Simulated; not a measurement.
Run report: Sn₂CO₂, geometry relaxation (part 1 of 2)

Sn₂CO₂ (slab, 5 atoms in the cell), computed with DFT PBE+D3(BJ), scalar-relativistic, plane waves, PAW, PAW set soft_1, spin-polarised.

The structure derives from an entry of the Crystallography Open Database. The input holds or restrains some coordinates. Forces given for the steps count only the free coordinates. Figures and captions count atoms from 1; the log counts them from 0 in places.

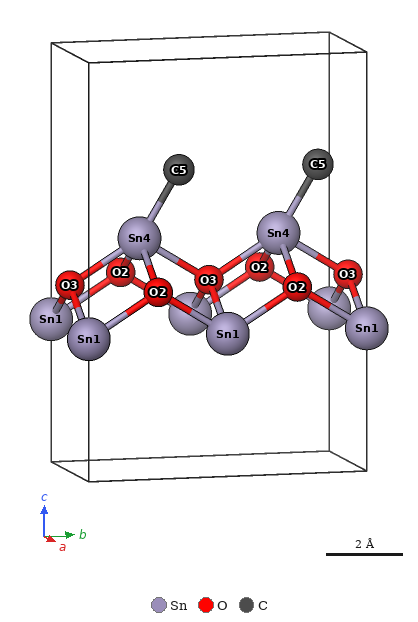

**Figure 1.** The structure as given in the input (ball-and-stick view of the 1 × 2 repeat of the cell, with the vacuum cut short, seen slightly off an axis; atoms are numbered from 1 in the order of the input). An atom can appear more than once, as a periodic image.

## Input file
```yaml
crystal:
  lattice:
    - [3.8201527101, 0.0002954416, 0.0]
    - [-0.0003145269, 3.8201527086, 0.0]
    - [0.0, 0.0, 17.8630375887]
  atoms:
    - { symbol: Sn, position: [0.9999452874, 0.9999452874, 0.2239260809] }
    - { symbol: O, position: [0.9999461031, 0.4999461031, 0.2900692992] }
    - { symbol: O, position: [0.4999461031, 0.9999461031, 0.2900692992] }
    - { symbol: Sn, position: [0.4999452874, 0.4999452874, 0.3562125174] }
    - { symbol: C, position: [0.6249452874, 0.7499452874, 0.4607420346], spin: 2.0 }
basis:
  ecutwfc: 420
kpoints:
  mp_grid: { grid: [7, 7, 1] }
hamiltonian:
  xc: pbe
  pseudopotentials: { kind: paw, paw: { folder: soft_1 } }
  dispersion: d3bj
scf:
  occupations: { method: gaussian, width: 0.05 }
output:
  forces: true
  eigenvalues: true
  populations: true
magnetization:
  spin_polarized: true
relax:
  adjacent_minimum: "off"
  f_tol: 0.025
  max_steps: 16
  constraints: [{ sites: [0, 1, 2, 3] }, { sites: [4], fix: xy }]
efield:
  axis: 3
  dipole_correction: true
  ramp_width: 0.04
```

Run on 1 thread of Arm Neoverse V2, 24 GiB of memory available, shared host.

Launched with:
```bash
dft run input.yaml --threads 1 --pin off --max-ram 3072MiB --backend cpu --events-out ev --progress --plain --runs-dir out
```

## Output
```
Engine: dft, aarch64-unknown-linux-gnu
Pseudopotentials: kind: paw
Pseudopotential: Sn, paw, valence charge 14, recommended cutoff 420 eV (normal), [file]
Pseudopotential: O, paw, valence charge 6, recommended cutoff 420 eV (normal), [file]
Pseudopotential: C, paw, valence charge 4, recommended cutoff 420 eV (normal), [file]
Functional definition: PBE
  parameter kappa = 0.804
  parameter beta = 0.06672455060314922
  exchange = pbe_x(kappa = kappa, mu = beta*pi^2/3)
  correlation = pbe_c(beta = beta)
Crystal: 5 atoms, lattice volume = 260.685 Å³
Basis set: ecut = 420 eV, 5099 PW (Γ), exchange–correlation on 54×54×240 points (8 copies of the dense FFT grid, shifted against one another)
Bands: 28, of which v1, the nominal top of the filled ones, is band 22 counted from 1 (21 counted from 0)
Symmetry: 1 space group operations
k-points: 25 of 49 (time reversal used)
Non-local potential: Sn, projectors of the file, l = 0: 2, l = 1: 2, l = 2: 2, l = 3: 1
Non-local potential: O, projectors of the file, l = 0: 2, l = 1: 2, l = 2: 1
Non-local potential: C, projectors of the file, l = 0: 2, l = 1: 2, l = 2: 1
PAW form: soft (Blöchl's): semilocal exchange-correlation on the pseudo side does not see the compensation charge
PAW one-centre angular grid: Sn, 590 points (default); XC on 64 Gauss nodes
PAW one-centre angular grid: O, 110 points (default); XC on 64 Gauss nodes
PAW one-centre angular grid: C, 110 points (default); XC on 64 Gauss nodes
Initial density: superposition of atomic densities (neutral atoms: chi_scale 0, normalization atom)
Starting moments: Σ|m| = 2 μB on 1 of 5 sites
Initial wavefunctions: pseudopotential atomic-orbital guess
Functional: x = pbe(κ = 0.804, μ = 0.2195149727645171), c = pbe(β = 0.06672455060314922)
SCF iter   1: F=—  HF=-13432.732585 eV  |F-HF|=—  |Δ(HF+E_count)|=         —  Δρ=3.58e-2 (↑3.58e-2 ↓3.58e-2)  dr2=1.57e1  dr2_m=9.41e-2  M=2.000 μB ∫|m|=2.225 μB  β_m=1.00  ethr=3.10e-3  p=-0.000 e·Å  D=-7.98e-7 V/Å  ΔV_dip=0.00 eV  dr2_dipole=5.49e-1  V_vac-E_F(+/−)=6.61/6.61 eV  ⟨swp⟩=7.4  Hψ=6729  notcnv=0
efield: sawtooth ramp at fractional position 0.8223 (placed from the atoms, in the widest stretch of the axis that holds none; the zero of the levels goes with the place), width 0.0400; the density the first Hamiltonian is built on has a dipole p = -0.000 e·Å; the dipole correction subtracts the counter field D = -7.98e-7 V/Å, which shifts the + side's vacuum level by +0.00 eV against the − side's; the planar-averaged density in the ramp window peaks in size at 2.0e-6 e/Å³
preconditioner: auto → Resta (q_TF=auto, 2.028 Å⁻¹)  ε∞=1.8  [insulator: Δε(μ)=0.788 eV  Ē_g=16.922 eV  σ=0.050 eV  W_gap=1.00  n_scr=38 (ndim 8)  ℏωp=15.3 eV  f_vac=0.588  D(μ)=0.00/eV (n_scr^D=0)  ε∞_Penn≈1.8  vacuum switching on, ρ_ref=2.1e-2 e/Å³]
spin=Collinear: Resta preconditioning applied to the charge; magnetization (m = ρ↑ − ρ↓) channel mixes plain (no charge-response kernel on spin).
SCF iter   2: F=—  HF=-13429.010514 eV  |F-HF|=—  |Δ(HF+E_count)|=    3.72e0  Δρ=9.59e-3 (↑9.59e-3 ↓9.54e-3)  dr2=9.65e-1  dr2_m=1.12e-2  M=2.000 μB ∫|m|=2.095 μB  β_m=0.30  ethr=3.10e-3  p=-0.243 e·Å  D=-1.69e-1 V/Å  ΔV_dip=3.02 eV  dr2_dipole=2.23e-4  V_vac-E_F(+/−)=6.51/3.49 eV  ⟨swp⟩=4.4  Hψ=3890  notcnv=0  defer=83  κ⁻¹=1.0e0(r=1)
SCF iter   3: F=—  HF=-13428.855979 eV  |F-HF|=—  |Δ(HF+E_count)|=   1.55e-1  Δρ=6.89e-3 (↑6.71e-3 ↓6.89e-3)  dr2=2.73e-1  dr2_m=8.82e-3  M=2.000 μB ∫|m|=2.081 μB  β_m=0.30  ethr=2.19e-3  p=-0.240 e·Å  D=-1.67e-1 V/Å  ΔV_dip=2.98 eV  dr2_dipole=2.03e-3  V_vac-E_F(+/−)=6.37/3.39 eV  ⟨swp⟩=2.0  Hψ=2017  notcnv=0  defer=83  κ⁻¹=9.7e-3(r=2)
SCF iter   4: F=—  HF=-13428.834448 eV  |F-HF|=—  |Δ(HF+E_count)|=   2.15e-2  Δρ=2.96e-3 (↑2.79e-3 ↓2.96e-3)  dr2=4.05e-2  dr2_m=5.75e-3  M=2.000 μB ∫|m|=2.071 μB  β_m=0.30  ethr=6.21e-4  p=-0.208 e·Å  D=-1.44e-1 V/Å  ΔV_dip=2.58 eV  dr2_dipole=4.71e-3  V_vac-E_F(+/−)=6.18/3.60 eV  ⟨swp⟩=2.7  Hψ=2250  notcnv=0  defer=83  κ⁻¹=8.0e-4(r=3)
SCF iter   5: F=—  HF=-13428.840152 eV  |F-HF|=—  |Δ(HF+E_count)|=   5.70e-3  Δρ=2.09e-3 (↑2.09e-3 ↓1.49e-3)  dr2=1.66e-2  dr2_m=4.18e-3  M=2.000 μB ∫|m|=2.064 μB  β_m=0.30  ethr=9.20e-5  p=-0.232 e·Å  D=-1.61e-1 V/Å  ΔV_dip=2.88 eV  dr2_dipole=1.49e-3  V_vac-E_F(+/−)=6.20/3.31 eV  ⟨swp⟩=2.9  Hψ=1901  notcnv=0  defer=83  κ⁻¹=6.8e-4(r=4)
SCF iter   6: F=—  HF=-13428.844980 eV  |F-HF|=—  |Δ(HF+E_count)|=   4.83e-3  Δρ=1.22e-3 (↑1.22e-3 ↓9.15e-4)  dr2=2.66e-3  dr2_m=2.35e-3  M=2.000 μB ∫|m|=2.060 μB  β_m=0.30  ethr=3.78e-5  p=-0.233 e·Å  D=-1.62e-1 V/Å  ΔV_dip=2.89 eV  dr2_dipole=7.52e-4  V_vac-E_F(+/−)=6.16/3.27 eV  ⟨swp⟩=2.5  Hψ=2129  notcnv=0  defer=82  κ⁻¹=2.4e-5(r=5)
SCF iter   7: F=—  HF=-13428.846854 eV  |F-HF|=—  |Δ(HF+E_count)|=   1.87e-3  Δρ=8.75e-4 (↑8.09e-4 ↓8.75e-4)  dr2=1.47e-3  dr2_m=1.53e-3  M=2.000 μB ∫|m|=2.056 μB  β_m=0.30  ethr=6.05e-6  p=-0.221 e·Å  D=-1.53e-1 V/Å  ΔV_dip=2.74 eV  dr2_dipole=4.48e-4  V_vac-E_F(+/−)=6.15/3.41 eV  ⟨swp⟩=2.9  Hψ=2493  notcnv=0  defer=82  κ⁻¹=1.1e-5(r=6)
SCF iter   8: F=—  HF=-13428.848232 eV  |F-HF|=—  |Δ(HF+E_count)|=   1.38e-3  Δρ=6.92e-4 (↑6.92e-4 ↓6.35e-4)  dr2=1.36e-4  dr2_m=1.03e-3  M=2.000 μB ∫|m|=2.053 μB  β_m=0.30  ethr=3.34e-6  p=-0.228 e·Å  D=-1.58e-1 V/Å  ΔV_dip=2.82 eV  dr2_dipole=3.73e-5  V_vac-E_F(+/−)=6.16/3.34 eV  ⟨swp⟩=2.1  Hψ=2041  notcnv=0  defer=82  κ⁻¹=1.2e-6(r=7)
SCF iter   9: F=—  HF=-13428.849075 eV  |F-HF|=—  |Δ(HF+E_count)|=   8.43e-4  Δρ=5.48e-4 (↑5.48e-4 ↓5.28e-4)  dr2=1.38e-5  dr2_m=6.89e-4  M=2.000 μB ∫|m|=2.051 μB  β_m=1.20  ethr=3.09e-7  p=-0.226 e·Å  D=-1.57e-1 V/Å  ΔV_dip=2.80 eV  dr2_dipole=8.47e-7  V_vac-E_F(+/−)=6.15/3.35 eV  ⟨swp⟩=2.6  Hψ=2443  notcnv=0  defer=82
Mixer restart at iter 9: flushing history
spin-set hold released at iteration 9 (site moments contracting): the magnetisation degrees of freedom join the quasi-Newton model from the next iteration; the mixer history was flushed
SCF iter  10: F=—  HF=-13428.850501 eV  |F-HF|=—  |Δ(HF+E_count)|=   1.43e-3  Δρ=1.81e-4 (↑1.79e-4 ↓1.81e-4)  dr2=3.18e-5  dr2_m=7.07e-5  M=2.000 μB ∫|m|=2.043 μB  β_m=1.20  ethr=3.14e-8  p=-0.226 e·Å  D=-1.57e-1 V/Å  ΔV_dip=2.80 eV  dr2_dipole=1.48e-7  V_vac-E_F(+/−)=6.15/3.35 eV  ⟨swp⟩=17.0  Hψ=9368  notcnv=0  κ⁻¹=1.0e0(r=1)
density mixer auto → broyden: gapped, with many states about μ (density of states about μ 0.30 of a free-electron gas's, 38 screened modes)
SCF iter  11: F=—  HF=-13428.850667 eV  |F-HF|=—  |Δ(HF+E_count)|=   1.65e-4  Δρ=6.41e-5 (↑4.43e-5 ↓6.41e-5)  dr2=1.90e-5  dr2_m=2.49e-6  M=2.000 μB ∫|m|=2.039 μB  β_m=1.20  ethr=3.14e-8  p=-0.225 e·Å  D=-1.56e-1 V/Å  ΔV_dip=2.80 eV  dr2_dipole=1.53e-6  V_vac-E_F(+/−)=6.14/3.35 eV  ⟨swp⟩=3.1  Hψ=2859  notcnv=0  κ⁻¹=8.9e-2(r=2)
SCF iter  12: F=—  HF=-13428.850691 eV  |F-HF|=—  |Δ(HF+E_count)|=   2.50e-5  Δρ=3.42e-5 (↑3.42e-5 ↓2.95e-5)  dr2=7.47e-6  dr2_m=4.00e-7  M=2.000 μB ∫|m|=2.038 μB  β_m=1.20  ethr=3.14e-8  p=-0.226 e·Å  D=-1.57e-1 V/Å  ΔV_dip=2.80 eV  dr2_dipole=2.16e-7  V_vac-E_F(+/−)=6.15/3.35 eV  ⟨swp⟩=7.7  Hψ=5897  notcnv=0  κ⁻¹=3.5e-2(r=3)
SCF iter  13: F=-13428.850722 eV  HF=-13428.850710 eV  |F-HF|=1.15e-5  |Δ(HF+E_count)|=   1.89e-5  Δρ=1.62e-5 (↑1.42e-5 ↓1.62e-5)  dr2=1.36e-6  dr2_m=3.29e-8  M=2.000 μB ∫|m|=2.038 μB  ethr=1.70e-8  p=-0.226 e·Å  D=-1.57e-1 V/Å  ΔV_dip=2.80 eV  dr2_dipole=1.82e-8  V_vac-E_F(+/−)=6.15/3.35 eV  ⟨swp⟩=5.6  Hψ=5384  notcnv=0
SCF 1 converged in 13 iterations: F = -13428.850722 eV  dr2 = 1.36e-6
  greatest PAW one-centre occupation: 0.994 electrons in one spin orbital (limit 2), on the Sn atom at site 3 (counted from 0), in its partial waves of l = 2
relax step   1: F+E_penalty+E_count = -13428.85072184 eV  Δ(F+E_penalty+E_count) = +0.000e0 eV  max|allowed force component| = 2.485e-2 eV/Å  Δτ_max = 0.0000 Å  (13 SCF iters, dr2 threshold 1.56e-5 eV, accepted)
Initial density: handed on by an earlier stage of this run
Starting moments: Σ|m| = 2 μB on 1 of 5 sites; this step starts from the density that it was given
Initial wavefunctions: those handed on with the density
iter 1 solved again at ethr=3.10e-9 eV; its pass at ethr=3.10e-3 eV (dr2=1.36e-6 eV) is discarded
SCF iter   1: F=—  HF=-13428.850710 eV  |F-HF|=—  |Δ(HF+E_count)|=         —  Δρ=1.62e-5 (↑1.42e-5 ↓1.62e-5)  dr2=1.36e-6  dr2_m=3.30e-8  M=2.000 μB ∫|m|=2.038 μB  β_m=1.20  ethr=3.10e-9  p=-0.226 e·Å  D=-1.57e-1 V/Å  ΔV_dip=2.80 eV  dr2_dipole=1.83e-8  V_vac-E_F(+/−)=6.15/3.35 eV  ⟨swp⟩=1.0  Hψ=4000  notcnv=0
efield: sawtooth ramp at fractional position 0.8223 (handed on by an earlier solve), width 0.0400; the density the first Hamiltonian is built on has a dipole p = -0.226 e·Å; the dipole correction subtracts the counter field D = -1.57e-1 V/Å, which shifts the + side's vacuum level by +2.80 eV against the − side's; the planar-averaged density in the ramp window peaks in size at 3.1e-6 e/Å³
preconditioner: auto → Resta (q_TF=auto, 2.028 Å⁻¹)  ε∞=1.8  [insulator: Δε(μ)=0.527 eV  Ē_g=16.879 eV  σ=0.050 eV  W_gap=1.00  n_scr=38 (ndim 8)  ℏωp=15.3 eV  f_vac=0.603  D(μ)=0.00/eV (n_scr^D=0)  ε∞_Penn≈1.8  vacuum switching on, ρ_ref=2.1e-2 e/Å³]
spin=Collinear: Resta preconditioning applied to the charge; magnetization (m = ρ↑ − ρ↓) channel mixes plain (no charge-response kernel on spin).
SCF iter   2: F=—  HF=-13428.850716 eV  |F-HF|=—  |Δ(HF+E_count)|=   6.02e-6  Δρ=1.08e-5 (↑9.84e-6 ↓1.08e-5)  dr2=5.96e-7  dr2_m=1.72e-8  M=2.000 μB ∫|m|=2.038 μB  β_m=1.20  ethr=3.10e-9  p=-0.226 e·Å  D=-1.57e-1 V/Å  ΔV_dip=2.80 eV  dr2_dipole=6.86e-11  V_vac-E_F(+/−)=6.15/3.35 eV  ⟨swp⟩=2.0  Hψ=1796  notcnv=0  κ⁻¹=1.0e0(r=1)
density mixer auto → broyden: gapped, with many states about μ (density of states about μ 0.31 of a free-electron gas's, 38 screened modes)
SCF iter   3: F=—  HF=-13428.850721 eV  |F-HF|=—  |Δ(HF+E_count)|=   4.91e-6  Δρ=4.97e-6 (↑4.20e-6 ↓4.97e-6)  dr2=1.51e-7  dr2_m=3.61e-9  M=2.000 μB ∫|m|=2.038 μB  β_m=1.20  ethr=1.35e-9  p=-0.226 e·Å  D=-1.57e-1 V/Å  ΔV_dip=2.80 eV  dr2_dipole=1.33e-8  V_vac-E_F(+/−)=6.15/3.35 eV  ⟨swp⟩=2.0  Hψ=1842  notcnv=0  κ⁻¹=5.7e-1(r=2)
SCF iter   4: F=—  HF=-13428.850723 eV  |F-HF|=—  |Δ(HF+E_count)|=   1.28e-6  Δρ=2.16e-6 (↑2.16e-6 ↓1.78e-6)  dr2=2.40e-8  dr2_m=1.41e-9  M=2.000 μB ∫|m|=2.038 μB  β_m=1.20  ethr=2.27e-10  p=-0.226 e·Å  D=-1.57e-1 V/Å  ΔV_dip=2.80 eV  dr2_dipole=2.20e-10  V_vac-E_F(+/−)=6.15/3.35 eV  ⟨swp⟩=6.5  Hψ=5865  notcnv=0  κ⁻¹=3.3e-2(r=3)
SCF iter   5: F=-13428.850723 eV  HF=-13428.850723 eV  |F-HF|=2.63e-8  |Δ(HF+E_count)|=   2.03e-7  Δρ=8.73e-7 (↑8.73e-7 ↓8.47e-7)  dr2=4.20e-9  dr2_m=4.24e-10  M=2.000 μB ∫|m|=2.038 μB  ethr=5.46e-11  p=-0.226 e·Å  D=-1.57e-1 V/Å  ΔV_dip=2.80 eV  dr2_dipole=2.13e-12  V_vac-E_F(+/−)=6.15/3.35 eV  ⟨swp⟩=4.0  Hψ=3891  notcnv=0
SCF 2 converged in 5 iterations: F = -13428.850723 eV  dr2 = 4.20e-9
relax step   2: F+E_penalty+E_count = -13428.85072278 eV  Δ(F+E_penalty+E_count) = -9.382e-7 eV  max|allowed force component| = 2.478e-2 eV/Å  Δτ_max = 0.0000 Å  (5 SCF iters, accepted)
```

Run time: the PBE+D3(BJ) relaxation behind this (5 atoms in its input) took 78 s (wall time) on one thread of Arm Neoverse V2. The machine was shared, and the program was a development build.
